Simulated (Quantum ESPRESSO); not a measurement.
# Monolayer MgCl2, strain +4 %: surface electronic structure

Aim: the bands that angle-resolved photoemission would see on monolayer MgCl2, strain +4 %, and the vacuum level.

Calculated with Quantum ESPRESSO 7.5; DFT, PBEsol, plane waves, ultrasoft GBRV pseudopotentials, scalar-relativistic.

### 1. The starting structure

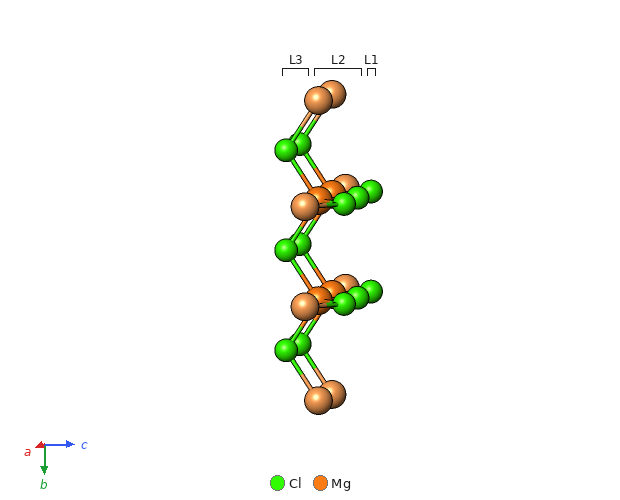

Start, viewed from the side, with the c axis across the page; chlorine green, magnesium orange. 2×2×1 cells are drawn. Some periodic images of atoms are drawn too.

The cell holds 3 atoms: 2 Cl and 1 Mg. Cell: a = 4.091 Å, b = 4.091 Å, c = 17.662 Å, α = 90.0°, β = 90.0°, γ = 90.0°. It derives from MgCl2. How the cell was made: sheets cut from a layered crystal; 1 sheet; biaxial strain (%): 4. Regions: L1, 1 atom (1 Cl); L2, 1 atom (1 Mg); L3, 1 atom (1 Cl). Vacuum lies along c.

### 2. Relaxation

Levels and vacuum steps follow bond lengths, so the atoms are relaxed first. A dispersion term is on.

relax.in

```
&control
  calculation = 'relax'
  prefix = 'pes'
  outdir = './tmp'
  pseudo_dir = './pp'
  tprnfor = .true.
  nstep = 45
  forc_conv_thr = 0.00117
/
&system
  ibrav = 0
  nat = 3
  ntyp = 2
  ecutwfc = 40.0
  ecutrho = 200.0
  occupations = 'smearing'
  nbnd = 20
  smearing = 'fd'
  degauss = 0.00147
  vdw_corr = 'dft-d3'
  dftd3_version = 4
/
&electrons
  conv_thr = 1.8e-08
  mixing_beta = 0.3
  electron_maxstep = 120
  mixing_mode = 'local-TF'
/
&ions
/
ATOMIC_SPECIES
Cl 35.4500 cl_pbesol_v1.4.uspp.F.UPF
Mg 24.3050 mg_pbesol_v1.4.uspp.F.UPF
CELL_PARAMETERS angstrom
 4.090822320 0.000000000 0.000000000
 0.000000000 4.090822320 0.000000000
 0.000000000 0.000000000 17.661942905
ATOMIC_POSITIONS crystal
Cl 0.000000000 0.500000000 0.575358156
Mg 0.500000000 0.500000000 0.500000000
Cl 0.500000000 0.000000000 0.424641844
K_POINTS automatic
6 6 1 0 0 0
```

Command:

```sh
$ OMP_NUM_THREADS=1 mpirun -n 4 pw.x -nk 4 -in relax.in > relax.out
```

The program printed:

```text
Program PWSCF v.7.5 starts

     This program is part of the open-source Quantum ESPRESSO suite
     for quantum simulation of materials; please cite
         "P. Giannozzi et al., J. Phys.:Condens. Matter 21 395502 (2009);
         "P. Giannozzi et al., J. Phys.:Condens. Matter 29 465901 (2017);
         "P. Giannozzi et al., J. Chem. Phys. 152 154105 (2020);
          URL
     in publications or presentations arising from this work. More details at

     Parallel version (MPI & OpenMP), running on       4 processor cores
     Number of MPI processes:                 4
     Threads/MPI process:                     1

     MPI processes distributed on     1 nodes
     283944 MiB available memory on the printing compute node when the environment starts

     Current dimensions of program PWSCF are:
     Max number of different atomic species (ntypx) = 10
     Max number of k-points (npk) =  40000
     Max angular momentum in pseudopotentials (lmaxx) =  4
     Message from routine setup:
     using ibrav=0 with symmetry is DISCOURAGED, use correct ibrav instead

     K-points division:     npool     =       4
     Subspace diagonalization in iterative solution of the eigenvalue problem:
     a serial algorithm will be used

     G-vector sticks info
     --------------------
     sticks:   dense  smooth     PW     G-vecs:    dense   smooth      PW
     Sum         949     761    225                95347    68127   11097

     Using Slab Decomposition

     bravais-lattice index     =            0
     lattice parameter (alat)  =       7.7305  a.u.
     unit-cell volume          =    1994.6023 (a.u.)^3
     number of atoms/cell      =            3
     number of atomic types    =            2
     number of electrons       =        24.00
     number of Kohn-Sham states=           20
     kinetic-energy cutoff     =      40.0000  Ry
     charge density cutoff     =     200.0000  Ry
     scf convergence threshold =      1.8E-08
     mixing beta               =       0.3000
     number of iterations used =            8  local-TF  mixing
     energy convergence thresh.=      1.0E-04
     force convergence thresh. =      1.2E-03
     Exchange-correlation= SLA  PW   PSX  PSC
                           (   1   4  10   8   0   0   0)
     nstep                     =           45

     celldm(1)=   7.730534  celldm(2)=   0.000000  celldm(3)=   0.000000
     celldm(4)=   0.000000  celldm(5)=   0.000000  celldm(6)=   0.000000

     crystal axes: (cart. coord. in units of alat)
               a(1) = (   1.000000   0.000000   0.000000 )
               a(2) = (   0.000000   1.000000   0.000000 )
               a(3) = (   0.000000   0.000000   4.317455 )

     reciprocal axes: (cart. coord. in units 2 pi/alat)
               b(1) = (  1.000000  0.000000  0.000000 )
               b(2) = (  0.000000  1.000000  0.000000 )
               b(3) = (  0.000000  0.000000  0.231618 )

     PseudoPot. # 1 for Cl read from file:
     ./pp/cl_pbesol_v1.4.uspp.F.UPF
     Pseudo is Ultrasoft + core correction, Zval =  7.0
     Generated by new atomic code, or converted to UPF format
     Using radial grid of  909 points,  6 beta functions with:
                l(1) =   0
                l(2) =   0
                l(3) =   1
                l(4) =   1
                l(5) =   2
                l(6) =   2
     Q(r) pseudized with  8 coefficients,  rinner =    1.300   1.300   1.300
                                                       1.300   1.300

     PseudoPot. # 2 for Mg read from file:
     ./pp/mg_pbesol_v1.4.uspp.F.UPF
     Pseudo is Ultrasoft, Zval = 10.0
     Generated by new atomic code, or converted to UPF format
     Using radial grid of  821 points,  7 beta functions with:
                l(1) =   0
                l(2) =   0
                l(3) =   0
                l(4) =   1
                l(5) =   1
                l(6) =   2
                l(7) =   2
     Q(r) pseudized with  8 coefficients,  rinner =    1.200   1.200   1.200
                                                       1.200   1.200

     atomic species   valence    mass     pseudopotential
     Cl                7.00    35.45000     Cl( 1.00)
     Mg               10.00    24.30500     Mg( 1.00)

      8 Sym. Ops. (no inversion) found

   Cartesian axes

     site n.     atom                  positions (alat units)
         1        Cl     tau(   1) = (   0.0000000   0.5000000   2.4840832  )
         2        Mg     tau(   2) = (   0.5000000   0.5000000   2.1587277  )
         3        Cl     tau(   3) = (   0.5000000   0.0000000   1.8333722  )

     --------------------------------------------
     DFT-D3 Dispersion Correction (3-body terms):
     --------------------------------------------
       Reference C6 values for interpolation:

         atom   Coordination number   C6
         Mg         0.000          1366.75
         Mg         0.963           902.54
         Mg         1.950           351.12
         Cl         0.000           184.69
         Cl         0.997           180.80

       Values used:

         atom   Coordination number  R0_AB[au]  C6      C8
         Cl         1.993            2.933    180.80   7543.50
         Mg         4.117            3.292    351.12  31436.69
         Cl         1.993            2.933    180.80   7543.50

         Molecular C6 ( Ry / a.u.^6 ) =      2019.56

     number of k points=    10  Fermi-Dirac smearing, width (Ry)=  0.0015
                       cart. coord. in units 2pi/alat
        k(    1) = (   0.0000000   0.0000000   0.0000000), wk =   0.0555556
        k(    2) = (   0.0000000   0.1666667   0.0000000), wk =   0.2222222
        k(    3) = (   0.0000000   0.3333333   0.0000000), wk =   0.2222222
        k(    4) = (   0.0000000  -0.5000000   0.0000000), wk =   0.1111111
        k(    5) = (   0.1666667   0.1666667   0.0000000), wk =   0.2222222
        k(    6) = (   0.1666667   0.3333333   0.0000000), wk =   0.4444444
        k(    7) = (   0.1666667  -0.5000000   0.0000000), wk =   0.2222222
        k(    8) = (   0.3333333   0.3333333   0.0000000), wk =   0.2222222
        k(    9) = (   0.3333333  -0.5000000   0.0000000), wk =   0.2222222
        k(   10) = (  -0.5000000  -0.5000000   0.0000000), wk =   0.0555556

     Dense  grid:    95347 G-vectors     FFT dimensions: (  36,  36, 160)

     Smooth grid:    68127 G-vectors     FFT dimensions: (  32,  32, 135)

     Estimated max dynamical RAM per process >     153.92 MB

     Estimated total dynamical RAM >     545.84 MB

     Initial potential from superposition of free atoms

[...]
ethr =  4.31E-12,  avg # of iterations =  2.0

     negative rho (up, down):  3.071E-02 0.000E+00

     total cpu time spent up to now is      100.6 secs

     End of self-consistent calculation

[...]
k = 0.0000-0.5000 0.0000 (  8536 PWs)   bands (ev):

[...]
k = 0.1667 0.3333 0.0000 (  8547 PWs)   bands (ev):

[...]
k = 0.1667-0.5000 0.0000 (  8544 PWs)   bands (ev):

[...]
k = 0.3333 0.3333 0.0000 (  8487 PWs)   bands (ev):

[...]
k = 0.3333-0.5000 0.0000 (  8516 PWs)   bands (ev):

[...]
k =-0.5000-0.5000 0.0000 (  8480 PWs)   bands (ev):

[...]
the Fermi energy is    -4.4004 ev

!    total energy              =    -191.92154496 Ry
     estimated scf accuracy    <          6.6E-11 Ry
     smearing contrib. (-TS)   =       0.00000000 Ry
     internal energy E=F+TS    =    -191.92154496 Ry

     The total energy is F=E-TS. E is the sum of the following terms:
     one-electron contribution =    -560.94015619 Ry
     hartree contribution      =     277.59775534 Ry
     xc contribution           =     -35.35880170 Ry
     ewald contribution        =     126.79809892 Ry
     DFT-D3 Dispersion         =      -0.01844133 Ry

     convergence has been achieved in  11 iterations

     negative rho (up, down):  3.071E-02 0.000E+00

     Forces acting on atoms (cartesian axes, Ry/au):

     atom    1 type  1   force =     0.00000000    0.00000000    0.00002016
     atom    2 type  2   force =     0.00000000    0.00000000    0.00000000
     atom    3 type  1   force =     0.00000000    0.00000000   -0.00002016

     Total force =     0.000029     Total SCF correction =     0.000011
     SCF correction compared to forces is large: reduce conv_thr to get better values
     Energy error            =      1.1E-04 Ry
     Gradient error          =      2.0E-05 Ry/Bohr

     number of scf cycles    =   7
     number of bfgs steps    =   6

     energy             old  =    -191.9214317390 Ry
     energy             new  =    -191.9215449597 Ry

     CASE: energy            _new < energy            _old

     new trust radius        =       0.0002350067 bohr
     new conv_thr            =       0.0000000002 Ry

ATOMIC_POSITIONS (crystal)
Cl               0.0000000000        0.5000000000        0.5686683460
Mg               0.5000000000        0.5000000000        0.5000000000
Cl               0.5000000000        0.0000000000        0.4313316540

     XML data file
     NEW-OLD atomic charge density approx. for the potential

     negative rho (up, down):  3.071E-02 0.000E+00

     total cpu time spent up to now is      101.2 secs

     per-process dynamical memory:    77.8 Mb

     Self-consistent Calculation

     iteration #  1     ecut=    40.00 Ry     beta= 0.30
     Davidson diagonalization with overlap
     ethr =  1.00E-06,  avg # of iterations =  2.0

     Threshold (ethr) on eigenvalues was too large:
     Diagonalizing with lowered threshold

     Davidson diagonalization with overlap
     ethr =  4.57E-11,  avg # of iterations =  5.1

     negative rho (up, down):  3.071E-02 0.000E+00

     total cpu time spent up to now is      103.4 secs

     total energy              =    -191.92154497 Ry
     estimated scf accuracy    <          3.0E-09 Ry

     iteration #  2     ecut=    40.00 Ry     beta= 0.30
     Davidson diagonalization with overlap
     ethr =  1.25E-11,  avg # of iterations =  1.1

     negative rho (up, down):  3.071E-02 0.000E+00

     total cpu time spent up to now is      104.6 secs

     total energy              =    -191.92154496 Ry
     estimated scf accuracy    <          1.8E-09 Ry

     iteration #  3     ecut=    40.00 Ry     beta= 0.30
     Davidson diagonalization with overlap
     ethr =  7.38E-12,  avg # of iterations =  2.0

     negative rho (up, down):  3.071E-02 0.000E+00

     total cpu time spent up to now is      105.6 secs

     End of self-consistent calculation

          k = 0.0000 0.0000 0.0000 (  8507 PWs)   bands (ev):

[...]
k = 0.0000 0.1667 0.0000 (  8515 PWs)   bands (ev):

[...]
k = 0.0000 0.3333 0.0000 (  8542 PWs)   bands (ev):

[...]
3.4391   3.9177   4.1930   4.5392

          k = 0.0000-0.5000 0.0000 (  8536 PWs)   bands (ev):

[...]
3.9168   3.9186   4.2496   4.3319

          k = 0.1667 0.1667 0.0000 (  8505 PWs)   bands (ev):

[...]
3.1630   3.9282   4.0777   4.5206

          k = 0.1667 0.3333 0.0000 (  8547 PWs)   bands (ev):

[...]
3.4586   3.8495   4.2163   4.5032

          k = 0.1667-0.5000 0.0000 (  8544 PWs)   bands (ev):

   -78.8661 -45.8557 -45.8137 -45.8126 -18.3105 -18.2702  -8.3686  -7.1829
    -7.1167  -6.3705  -6.1548  -5.7764   1.4908   2.4411   2.5846   3.5275
     3.9966   4.0235   4.4514   4.4983

          k = 0.3333 0.3333 0.0000 (  8487 PWs)   bands (ev):

   -78.8661 -45.8557 -45.8133 -45.8133 -18.3218 -18.2159  -8.3416  -7.3962
    -6.9339  -6.4555  -6.3752  -5.8024   1.7089   2.2231   2.7477   3.1892
     3.9587   4.3402   4.4135   4.6539

          k = 0.3333-0.5000 0.0000 (  8516 PWs)   bands (ev):

   -78.8661 -45.8556 -45.8136 -45.8133 -18.2537 -18.2400  -8.4900  -7.3529
    -6.9640  -6.4536  -6.4484  -5.8616   1.7967   1.8694   2.7016   3.9913
     4.1856   4.6417   4.8829   5.2588

          k =-0.5000-0.5000 0.0000 (  8480 PWs)   bands (ev):

   -78.8661 -45.8556 -45.8136 -45.8136 -18.2247 -18.2247  -8.6009  -7.3409
    -6.9197  -6.5194  -6.5194  -5.9363   1.5727   1.5727   2.8607   4.2953
     4.6218   5.2224   5.6812   6.0661

     the Fermi energy is    -4.4004 ev

!    total energy              =    -191.92154497 Ry
     estimated scf accuracy    <          1.3E-10 Ry
     smearing contrib. (-TS)   =       0.00000000 Ry
     internal energy E=F+TS    =    -191.92154497 Ry

     The total energy is F=E-TS. E is the sum of the following terms:
     one-electron contribution =    -560.92440421 Ry
     hartree contribution      =     277.58973393 Ry
     xc contribution           =     -35.35873069 Ry
     ewald contribution        =     126.79029702 Ry
     DFT-D3 Dispersion         =      -0.01844102 Ry

     convergence has been achieved in   3 iterations

     negative rho (up, down):  3.071E-02 0.000E+00

     Forces acting on atoms (cartesian axes, Ry/au):

     atom    1 type  1   force =     0.00000000    0.00000000    0.00000466
     atom    2 type  2   force =     0.00000000    0.00000000    0.00000000
     atom    3 type  1   force =     0.00000000    0.00000000   -0.00000466

     Total force =     0.000007     Total SCF correction =     0.000014
     SCF correction compared to forces is large: reduce conv_thr to get better values
     Energy error            =      7.5E-09 Ry
     Gradient error          =      4.7E-06 Ry/Bohr

     bfgs converged in   8 scf cycles and   7 bfgs steps
     (criteria: energy <  1.0E-04 Ry, force <  1.2E-03 Ry/Bohr)

     End of BFGS Geometry Optimization

     Final energy             =    -191.9215449672 Ry

     File ./tmp/pes.bfgs deleted, as requested
Begin final coordinates

ATOMIC_POSITIONS (crystal)
Cl               0.0000000000        0.5000000000        0.5686683460
Mg               0.5000000000        0.5000000000        0.5000000000
Cl               0.5000000000        0.0000000000        0.4313316540
End final coordinates

     XML data file, charge density, pseudopotentials, collected wavefunctions

     Called by init_run:

     Called by electrons:

     Called by c_bands:

     Called by *egterg:

     Called by h_psi:
                                        0.00s GPU  (     869 calls)

     General routines

     Parallel routines

=------------------------------------------------------------------------------=
   JOB DONE.
=------------------------------------------------------------------------------=
```

The job ended after 1.8 min (4 MPI ranks of Arm Neoverse V2, shared host; 7.1 min of CPU time).

The steps of the relaxation:

```
step  energy less that of the first step (eV)  largest force (eV/Å)
   1                                   0.0000                0.4836
   2                                  -0.0093                0.4448
   3                                  -0.0185                0.4009
   4                                  -0.0306                0.3342
   5                                  -0.0446                0.2332
   6                                  -0.0562                0.0802
   7                                  -0.0577                0.0005
   8                                  -0.0577                0.0001
```

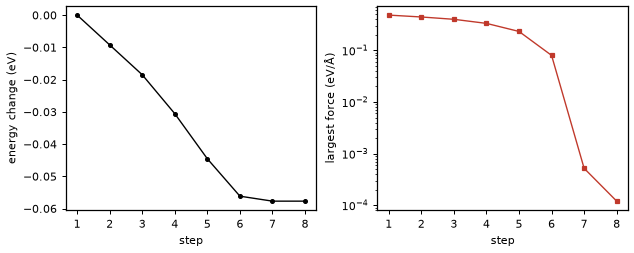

Energy and largest force along the relaxation.

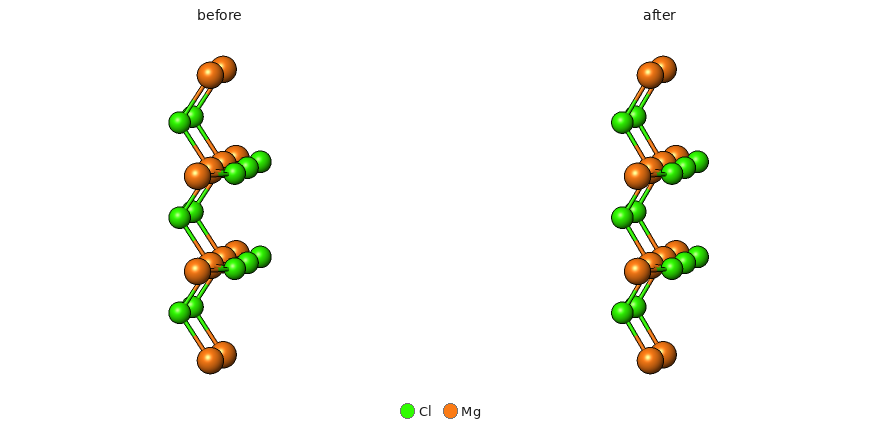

Before and after, at one scale.

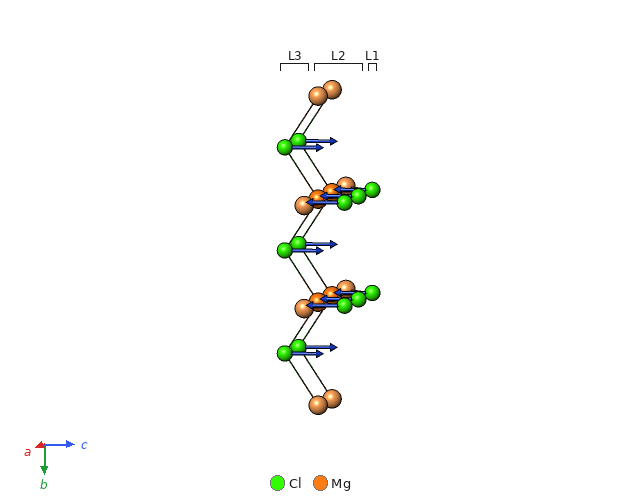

Displacements in the relaxation, exaggerated; the longest in the cell stands for 0.12 Å. 2×2×1 cells are drawn. Some periodic images of atoms are drawn too.

The atoms that moved most (Å):

```
atom     dx     dy      dz  length
 Cl3  0.000  0.000   0.118   0.118
 Cl1  0.000  0.000  -0.118   0.118
```

Final coordinates:

```xyz
3
Lattice="4.0908 0.0000 0.0000 0.0000 4.0908 0.0000 0.0000 0.0000 17.6619" Properties=species:S:1:pos:R:3
Cl    0.0000    2.0454   10.0438
Mg    2.0454    2.0454    8.8310
Cl    2.0454    0.0000    7.6182
```

Numbers from this step:

```yaml
free_energy: -2611.2256 eV
fermi_energy: -4.400 eV
gap_on_the_k_mesh: 5.179 eV
```

The relaxation ends 19 meV an atom lower, with a largest force of 1.2e-4 eV/Å.

(Continued in part 2 of 4.)

[Logs are printed without paths, hosts, clocks, repeated set-up lines and the standing remarks that a program may print on its own settings, such as how far it seeks lower states.]

[Hosts, paths, dates, database ids (printed as entryN), source tags and the programs' standing remarks are cut or masked in the printed files.]

[Maps of the electrostatic potential energy from the unnamed code leave out the sawtooth potential of an applied field or a dipole correction, so their vacuum need not be flat; work functions include it.]
